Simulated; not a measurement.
# LiS− (triplet): correlated methods under varied settings

What do other methods and options give for LiS− (triplet) at this geometry, and how long do they take?

Method: the settings change from run to run; program: unnamed code, Gaussian basis.

35 further runs of the same task are left out: 13 for a known fault of the program, 9 that didn't finish, 13 set aside as unsound or not needed.

### 1 The geometry

The geometry is a PBE0/def2-TZVPD stationary point (not a proven minimum).

2 atoms, charge -1, spin multiplicity 3.

Atoms are counted from 1 here; the program's logs count them from 0.

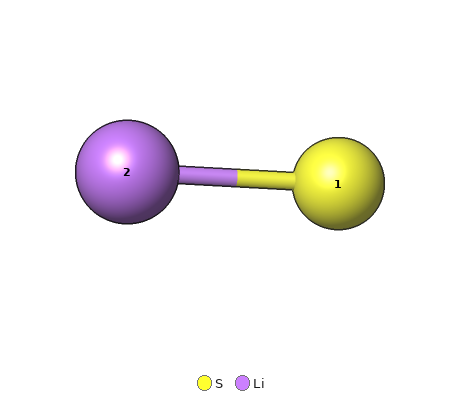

The structure; sulfur yellow, lithium purple; atoms are numbered from 1 in the order of the file.

### 2 MP2 on ROHF/def2-SVPD

in.yaml

```yaml
crystal:
  periodic: [false, false, false]
  atoms:
    - {symbol: S, position_ang: [0.000000, 0.000000, 0.000000]}
    - {symbol: Li, position_ang: [0.000000, 0.000000, 2.269100]}
basis:
  gaussian: {orbitals: def2-SVPD}
total_charge: -1
magnetization: {spin_polarized: false, initial_magnetization: 2}
correlation: {method: mp2, electrons: outside_noble_gas}
```

Run with:

```
> dft run in.yaml --threads 1 --pin off --events-out ev --progress --plain --max-ram 2393MiB
```

What it wrote:

```text
Functional definition: HF
  name "HF"
  cite "Fock, Z. Phys. 61, 126 (1930) doi:10.1007/BF01340294"
  parent pbe
  exchange = exact_x
  correlation = 0
412 factors; integrals over basis functions are off by at most 2.9e-4 eV
mean field evaluation 1: about -11016.3711 eV, gradient 1.3e1 eV
mean field evaluation 2: about -11016.4751 eV, gradient 1.3e1 eV
mean field evaluation 4: about -11017.5756 eV, gradient 1.1e0 eV
mean field evaluation 8: about -11017.5972 eV, gradient 1.9e-1 eV
mean field evaluation 16: about -11017.5979 eV, gradient 2.1e-5 eV
mean field evaluation 32: about -11016.9064 eV, gradient 3.3e0 eV
mean field evaluation 64: about -11017.5930 eV, gradient 2.5e-1 eV
mean field evaluation 96: about -11016.1401 eV, gradient 1.2e1 eV
mean field -11017.59785479 eV, -404.8892531677 hartree, gradient 4.5e-6 eV, S^2 2.000000; 11 other end points of the search recorded, 0 dependent functions left out
mean field evaluation 128: about -11014.5056 eV, gradient 1.1e1 eV
mean field evaluation 160: about -11017.1037 eV, gradient 1.1e-1 eV
mean field evaluation 192: about -11017.6984 eV, gradient 3.5e-1 eV
6 core orbitals not correlated: weight in the atoms' cores, before any rotation towards them, 1.000 or more for the frozen orbitals, at most 0.000 for the correlated occupied ones
reference -11017.59785479 eV, -404.8892531677 hartree; 5, 3 occupied and 28, 30 virtual orbitals, 412 factors
second order -3.31584044 eV of doubles, -0.06840206 eV of singles
Total energy: -11020.98209729 eV, -405.0136217856 hartree
```

It took 9 s on 1 thread of Intel Xeon at 2.50GHz, shared host.

### 3 CCSD on ROHF/cc-pVTZ

in.yaml

```yaml
crystal:
  periodic: [false, false, false]
  atoms:
    - {symbol: S, position_ang: [0.000000, 0.000000, 0.000000]}
    - {symbol: Li, position_ang: [0.000000, 0.000000, 2.269100]}
basis:
  gaussian: {orbitals: cc-pVTZ, fitting: {mean_field: def2-universal-jkfit}}
total_charge: -1
magnetization: {spin_polarized: false, initial_magnetization: 2}
hamiltonian: {pseudopotentials: {relativity: none}}
correlation: {method: ccsd, electrons: outside_noble_gas, diis_vectors: 2}
output: {forces: true}
```

The command is unchanged.

What it wrote:

```text
Functional definition: HF
  name "HF"
  cite "Fock, Z. Phys. 61, 126 (1930) doi:10.1007/BF01340294"
  parent pbe
  exchange = exact_x
  correlation = 0
179 factors; integrals over basis functions are off by at most 2.8e-1 eV
mean field evaluation 1: about -11020.2126 eV, gradient 1.4e1 eV
mean field evaluation 2: about -11021.1649 eV, gradient 7.4e0 eV
mean field evaluation 4: about -11021.3429 eV, gradient 2.4e-1 eV
mean field evaluation 8: about -11021.1648 eV, gradient 7.4e0 eV
mean field evaluation 16: about -11020.7817 eV, gradient 1.8e-1 eV
mean field evaluation 32: about -11021.3373 eV, gradient 7.5e-1 eV
mean field evaluation 64: about -11020.7824 eV, gradient 1.3e-2 eV
mean field evaluation 96: about -11019.9179 eV, gradient 2.9e-4 eV
mean field evaluation 128: about -11019.2383 eV, gradient 8.2e-1 eV
mean field evaluation 160: about -11017.8690 eV, gradient 2.2e-2 eV
mean field evaluation 192: about -11017.6965 eV, gradient 2.3e-1 eV
mean field evaluation 224: about -11017.2629 eV, gradient 1.4e-2 eV
mean field evaluation 256: about -11020.0147 eV, gradient 4.1e-2 eV
mean field evaluation 288: about -11019.3774 eV, gradient 4.4e-4 eV
mean field evaluation 320: about -11018.8507 eV, gradient 7.6e0 eV
mean field evaluation 352: about -11017.6722 eV, gradient 1.2e0 eV
mean field -11021.34428811 eV, -405.0269320526 hartree, gradient 1.5e-6 eV, S^2 2.000000; 19 other end points of the search recorded, 0 dependent functions left out
mean field evaluation 384: about -11017.6981 eV, gradient 1.5e1 eV
mean field evaluation 416: about -11021.4770 eV, gradient 9.5e-2 eV
determinant -11021.34428811 eV, -405.0269320526 hartree, with singles and doubles -11026.28296645 eV, -405.2084251342 hartree
determinant -11020.78238069 eV, -405.0062823359 hartree, with singles and doubles -11025.76725401 eV, -405.1894730512 hartree
determinant -11020.01473742 eV, -404.9780719658 hartree, with singles and doubles -11024.97346554 eV, -405.1603018631 hartree
determinant -11019.91792123 eV, -404.9745140366 hartree, with singles and doubles -11024.87872378 eV, -405.1568201678 hartree
determinant -11019.37741430 eV, -404.9546507733 hartree, with singles and doubles -11024.39775039 eV, -405.1391447215 hartree
determinant -11019.25159462 eV, -404.9500269852 hartree, with singles and doubles -11024.26746245 eV, -405.1343567280 hartree
determinant -11018.69056237 eV, -404.9294094305 hartree, with singles and doubles -11023.75519184 eV, -405.1155311304 hartree
determinant -11017.86903727 eV, -404.8992189398 hartree, with singles and doubles -11022.89793354 eV, -405.0840274690 hartree
determinant -11021.34428811 eV, -405.0269320526 hartree, with singles and doubles -11026.27280763 eV, -405.2080518042 hartree
determinant -11020.78238069 eV, -405.0062823359 hartree, with singles and doubles -11025.75799006 eV, -405.1891326076 hartree
6 core orbitals not correlated: weight in the atoms' cores, before any rotation towards them, 1.000 or more for the frozen orbitals, at most 0.000 for the correlated occupied ones
reference -11021.34428811 eV, -405.0269320526 hartree; 5, 3 occupied and 53, 55 virtual orbitals, 179 factors
second order -4.27268529 eV of doubles, -0.08212331 eV of singles
cycle   1  -4.92851934 eV  change    1.8e-7 eV  update   4.0e-6
cycle   2  -4.92851973 eV  change   -3.9e-7 eV  update   2.7e-6
cycle   3  -4.92851996 eV  change   -2.4e-7 eV  update   1.4e-6
cycle   4  -4.92851997 eV  change  -8.5e-10 eV  update   4.5e-7
cycle   5  -4.92851999 eV  change   -3.0e-8 eV  update   2.5e-7
the calculation of the forces begins
Total energy: -11026.27280810 eV, -405.2080518217 hartree
Atom 0 at     0.000000     0.000000     0.000000 Å, force     0.000000    -0.000000    -0.082254 eV/Å
Atom 1 at     0.000000     0.000000     2.269100 Å, force    -0.000000     0.000000     0.082254 eV/Å
Dipole moment:     0.000000    -0.000000    -1.529136 e Å
```

Run time: 33 s. Hardware: 1 thread of Intel Xeon at 2.50GHz, shared host.

From the report: correlation -4.9285 eV; T1 0.017; largest double amplitude 0.03.

### 4 NEVPT4(SD)(2,3)/STO-3G

in.yaml

```yaml
crystal:
  periodic: [false, false, false]
  atoms:
    - {symbol: S, position_ang: [0.000000, 0.000000, 0.000000]}
    - {symbol: Li, position_ang: [0.000000, 0.000000, 2.269100]}
basis:
  gaussian: {orbitals: STO-3G}
total_charge: -1
magnetization: {spin_polarized: false, initial_magnetization: 2}
correlation: {method: fic_nevpt4_sd, electrons: outside_noble_gas, active_space: {window: {electrons: 2, orbitals: 3}}}
scf: {lower_state_search: off}
```

Launched as before.

What it wrote:

```text
Functional definition: HF
  name "HF"
  cite "Fock, Z. Phys. 61, 126 (1930) doi:10.1007/BF01340294"
  parent pbe
  exchange = exact_x
  correlation = 0
these checks for a lower state are left out or cut short: stability, starts, cluster_reference, orbital_swaps, neighbouring_geometries, increment
151 factors; integrals over basis functions are off by at most 4.5e-4 eV
mean field evaluation 1: about -10889.2484 eV, gradient 2.8e1 eV
mean field evaluation 2: about -10889.4325 eV, gradient 2.8e1 eV
mean field evaluation 4: about -10896.1537 eV, gradient 2.9e0 eV
mean field evaluation 8: about -10896.3112 eV, gradient 1.3e-1 eV
a density is far from that of the atoms, so the factors are made again for it
159 factors; integrals over basis functions are off by at most 2.0e-5 eV
mean field evaluation 16: about -10896.3117 eV, gradient 7.6e-7 eV
mean field -10896.31165664 eV, -400.4320675962 hartree, gradient 3.3e-6 eV, S^2 2.000000; 1 other end points of the search recorded, 0 dependent functions left out
reference -10896.31165664 eV, -400.4320675962 hartree; 11, 9 occupied and 3, 5 virtual orbitals, 159 factors
state -10896.31165664 eV, -400.4320675962 hartree
state -10896.31165664 eV, -400.4320675962 hartree; corrected -10897.02358342 eV, -400.4582304227 hartree
WARN: 1 active orbitals are nearly empty or full. The corrections depend on them more than the energy does, and are more stable in an active space without them
Total energy: -10897.02358342 eV, -400.4582304227 hartree
Checks for a lower state left out: stability, starts, cluster_reference, orbital_swaps, neighbouring_geometries, increment
```

It took 1.8 s on 1 thread of Intel Xeon at 2.50GHz, shared host.

From the report: 2 determinants; active occupations 1.00, 1.00, 0.00. The report marks this result as in doubt.

### 5 CCSD(T) on ROHF/6-31++G**

in.yaml

```yaml
crystal:
  periodic: [false, false, false]
  atoms:
    - {symbol: S, position_ang: [0.000000, 0.000000, 0.000000]}
    - {symbol: Li, position_ang: [0.000000, 0.000000, 2.269100]}
basis:
  gaussian: {orbitals: "6-31++G**"}
total_charge: -1
magnetization: {spin_polarized: false, initial_magnetization: 2}
correlation: {method: ccsd_t, electrons: outside_noble_gas, diis_vectors: 2}
scf: {lower_state_search: off}
```

Launched as before.

What it wrote:

```text
Functional definition: HF
  name "HF"
  cite "Fock, Z. Phys. 61, 126 (1930) doi:10.1007/BF01340294"
  parent pbe
  exchange = exact_x
  correlation = 0
these checks for a lower state are left out or cut short: stability, starts, cluster_reference, orbital_swaps, neighbouring_geometries, increment
375 factors; integrals over basis functions are off by at most 5.9e-4 eV
mean field evaluation 1: about -11018.9864 eV, gradient 1.4e1 eV
mean field evaluation 2: about -11019.0991 eV, gradient 1.4e1 eV
mean field evaluation 4: about -11020.4517 eV, gradient 1.3e0 eV
mean field evaluation 8: about -11020.5076 eV, gradient 4.2e-1 eV
mean field evaluation 16: about -11020.5174 eV, gradient 4.9e-4 eV
mean field -11020.51735470 eV, -404.9965428102 hartree, gradient 5.4e-6 eV, S^2 2.000000; 0 other end points of the search recorded, 0 dependent functions left out
6 core orbitals not correlated: weight in the atoms' cores, before any rotation towards them, 1.000 or more for the frozen orbitals, at most 0.000 for the correlated occupied ones
reference -11020.51735470 eV, -404.9965428102 hartree; 5, 3 occupied and 31, 33 virtual orbitals, 375 factors
second order -2.90750520 eV of doubles, -0.05799308 eV of singles
cycle   1  -3.31455933 eV  change   -3.5e-1 eV  update   4.5e-2
cycle   2  -3.42088054 eV  change   -1.1e-1 eV  update   1.8e-2
cycle   3  -3.43237358 eV  change   -1.1e-2 eV  update   8.3e-3
cycle   4  -3.43211681 eV  change    2.6e-4 eV  update   3.8e-3
cycle   5  -3.43137517 eV  change    7.4e-4 eV  update   2.0e-3
cycle   6  -3.43067835 eV  change    7.0e-4 eV  update   9.1e-4
cycle   7  -3.43017591 eV  change    5.0e-4 eV  update   5.1e-4
cycle   8  -3.43005224 eV  change    1.2e-4 eV  update   2.7e-4
cycle   9  -3.43003556 eV  change    1.7e-5 eV  update   1.5e-4
cycle  10  -3.43002375 eV  change    1.2e-5 eV  update   9.4e-5
cycle  11  -3.43001870 eV  change    5.0e-6 eV  update   5.5e-5
cycle  12  -3.43001498 eV  change    3.7e-6 eV  update   3.3e-5
cycle  13  -3.43001163 eV  change    3.3e-6 eV  update   2.1e-5
cycle  14  -3.43001031 eV  change    1.3e-6 eV  update   1.2e-5
cycle  15  -3.43000975 eV  change    5.6e-7 eV  update   7.8e-6
perturbative correction -0.08799067 eV, -0.0032335973 hartree
Total energy: -11024.03535511 eV, -405.1258269409 hartree
Checks for a lower state left out: stability, starts, cluster_reference, orbital_swaps, neighbouring_geometries, increment
```

It took 2.8 s on 1 thread of Intel Xeon at 2.50GHz, shared host.

From the report: correlation -3.5180 eV; T1 0.018; largest double amplitude 0.03.

### 6 MRCISD+Q(relaxed)(4,6)/6-31G

in.yaml

```yaml
crystal:
  periodic: [false, false, false]
  atoms:
    - {symbol: S, position_ang: [0.000000, 0.000000, 0.000000]}
    - {symbol: Li, position_ang: [0.000000, 0.000000, 2.269100]}
basis:
  gaussian: {orbitals: 6-31G}
total_charge: -1
magnetization: {spin_polarized: false, initial_magnetization: 2}
correlation: {method: fic_mrcisd_q_relaxed, electrons: outside_noble_gas, active_space: {window: {electrons: 4, orbitals: 6}}}
scf: {lower_state_search: off}
```

Same command.

What it wrote:

```text
Functional definition: HF
  name "HF"
  cite "Fock, Z. Phys. 61, 126 (1930) doi:10.1007/BF01340294"
  parent pbe
  exchange = exact_x
  correlation = 0
these checks for a lower state are left out or cut short: stability, starts, cluster_reference, orbital_swaps, neighbouring_geometries, increment
266 factors; integrals over basis functions are off by at most 5.4e-5 eV
mean field evaluation 1: about -11018.9165 eV, gradient 1.2e1 eV
mean field evaluation 2: about -11019.0741 eV, gradient 1.1e1 eV
mean field evaluation 4: about -11020.0452 eV, gradient 8.4e-1 eV
mean field evaluation 8: about -11020.0665 eV, gradient 1.4e-1 eV
mean field evaluation 16: about -11020.0668 eV, gradient 1.3e-5 eV
mean field -11020.06678748 eV, -404.9799847704 hartree, gradient 2.3e-6 eV, S^2 2.000000; 0 other end points of the search recorded, 0 dependent functions left out
reference -11020.06678748 eV, -404.9799847704 hartree; 11, 9 occupied and 11, 13 virtual orbitals, 266 factors
state -11020.32994962 eV, -404.9896558007 hartree
contracted CI cycle   1: correlation 0.00000000 eV, 0.0000000000 hartree, residual 6.15e0 eV
contracted CI cycle   2: correlation -0.85051432 eV, -0.0312558248 hartree, residual 1.27e0 eV
contracted CI cycle   3: correlation -0.89924415 eV, -0.0330466131 hartree, residual 5.21e-1 eV
contracted CI cycle   4: correlation -0.90892728 eV, -0.0334024616 hartree, residual 2.63e-1 eV
contracted CI cycle   5: correlation -0.91181502 eV, -0.0335085839 hartree, residual 1.31e-1 eV
contracted CI cycle   6: correlation -0.91244016 eV, -0.0335315574 hartree, residual 6.42e-2 eV
contracted CI cycle   7: correlation -0.91259552 eV, -0.0335372669 hartree, residual 2.97e-2 eV
contracted CI cycle   8: correlation -0.91263233 eV, -0.0335386194 hartree, residual 1.63e-2 eV
contracted CI cycle   9: correlation -0.91264614 eV, -0.0335391269 hartree, residual 1.09e-2 eV
contracted CI cycle  10: correlation -0.91265102 eV, -0.0335393065 hartree, residual 6.05e-3 eV
contracted CI cycle  11: correlation -0.91265246 eV, -0.0335393592 hartree, residual 3.24e-3 eV
contracted CI cycle  12: correlation -0.91265293 eV, -0.0335393767 hartree, residual 1.92e-3 eV
contracted CI cycle  13: correlation -0.91265308 eV, -0.0335393820 hartree, residual 9.89e-4 eV
state -11020.32994962 eV, -404.9896558007 hartree; corrected -11021.26906591 eV, -405.0241676877 hartree
Total energy: -11021.26906591 eV, -405.0241676877 hartree
Checks for a lower state left out: stability, starts, cluster_reference, orbital_swaps, neighbouring_geometries, increment
```

Run time: 4.6 s. Hardware: 1 thread of Intel Xeon at 2.50GHz, shared host.

From the report: 225 determinants; active occupations 1.99, 1.00, 1.00, 0.01, 0.00, 0.00.

### 7 CCSD(T) on ROHF/cc-pVDZ

in.yaml

```yaml
crystal:
  periodic: [false, false, false]
  atoms:
    - {symbol: S, position_ang: [0.000000, 0.000000, 0.000000]}
    - {symbol: Li, position_ang: [0.000000, 0.000000, 2.269100]}
basis:
  gaussian: {orbitals: cc-pVDZ}
total_charge: -1
magnetization: {spin_polarized: false, initial_magnetization: 2}
correlation: {method: ccsd_t, electrons: all}
```

Launched as before.

What it wrote:

```text
Functional definition: HF
  name "HF"
  cite "Fock, Z. Phys. 61, 126 (1930) doi:10.1007/BF01340294"
  parent pbe
  exchange = exact_x
  correlation = 0
322 factors; integrals over basis functions are off by at most 3.1e-4 eV
mean field evaluation 1: about -11019.8461 eV, gradient 1.2e1 eV
mean field evaluation 2: about -11019.8689 eV, gradient 1.2e1 eV
mean field evaluation 4: about -11020.8899 eV, gradient 9.2e-1 eV
mean field evaluation 8: about -11020.9057 eV, gradient 2.8e-3 eV
mean field evaluation 16: about -11020.8843 eV, gradient 1.7e-1 eV
mean field evaluation 32: about -11020.3212 eV, gradient 2.9e-6 eV
mean field evaluation 64: about -11020.3212 eV, gradient 2.7e-6 eV
mean field evaluation 96: about -11019.3791 eV, gradient 8.6e-1 eV
mean field evaluation 128: about -11019.2557 eV, gradient 8.2e-4 eV
mean field evaluation 160: about -11018.3270 eV, gradient 6.4e-2 eV
mean field evaluation 192: about -11017.6018 eV, gradient 3.9e-1 eV
mean field evaluation 224: about -11019.3732 eV, gradient 1.2e0 eV
mean field evaluation 256: about -11019.0633 eV, gradient 6.5e0 eV
mean field evaluation 288: about -11018.5698 eV, gradient 6.0e-4 eV
mean field evaluation 320: about -11017.2243 eV, gradient 4.4e-2 eV
mean field evaluation 352: about -11016.4200 eV, gradient 5.9e0 eV
mean field -11020.90570819 eV, -405.0108145376 hartree, gradient 3.2e-6 eV, S^2 2.000000; 15 other end points of the search recorded, 0 dependent functions left out
mean field evaluation 384: about -11021.0011 eV, gradient 1.4e-1 eV
mean field evaluation 416: about -11020.4712 eV, gradient 6.0e-1 eV
determinant -11020.90570819 eV, -405.0108145376 hartree, with singles and doubles -11024.68477195 eV, -405.1496925695 hartree
determinant -11020.32122865 eV, -404.9893353107 hartree, with singles and doubles -11024.13412410 eV, -405.1294566343 hartree
determinant -11019.39560877 eV, -404.9553194078 hartree, with singles and doubles -11023.21635677 eV, -405.0957293068 hartree
determinant -11019.25573078 eV, -404.9501789865 hartree, with singles and doubles -11023.07181336 eV, -405.0904174345 hartree
determinant -11018.56982699 eV, -404.9249724872 hartree, with singles and doubles -11022.42138067 eV, -405.0665144742 hartree
determinant -11018.32709434 eV, -404.9160522267 hartree, with singles and doubles -11022.26587226 eV, -405.0607996453 hartree
determinant -11017.58678743 eV, -404.8888464494 hartree, with singles and doubles -11021.55848548 eV, -405.0348036607 hartree
reference -11020.90570819 eV, -405.0108145376 hartree; 11, 9 occupied and 21, 23 virtual orbitals, 322 factors
second order -3.26630031 eV of doubles, -0.06471120 eV of singles
cycle   1  -3.77915100 eV  change   -8.7e-5 eV  update   5.4e-4
cycle   2  -3.77923315 eV  change   -8.2e-5 eV  update   3.8e-4
cycle   3  -3.77926414 eV  change   -3.1e-5 eV  update   1.9e-4
cycle   4  -3.77925517 eV  change    9.0e-6 eV  update   6.7e-5
cycle   5  -3.77928818 eV  change   -3.3e-5 eV  update   1.9e-5
cycle   6  -3.77930291 eV  change   -1.5e-5 eV  update   8.9e-6
perturbative correction -0.07604818 eV, -0.0027947189 hartree
Total energy: -11024.76105927 eV, -405.1524960768 hartree
```

It took 14 s on 1 thread of Intel Xeon at 2.50GHz, shared host.

From the report: correlation -3.8554 eV; T1 0.011; largest double amplitude 0.04.

(Part 1 of 2 ends here.)
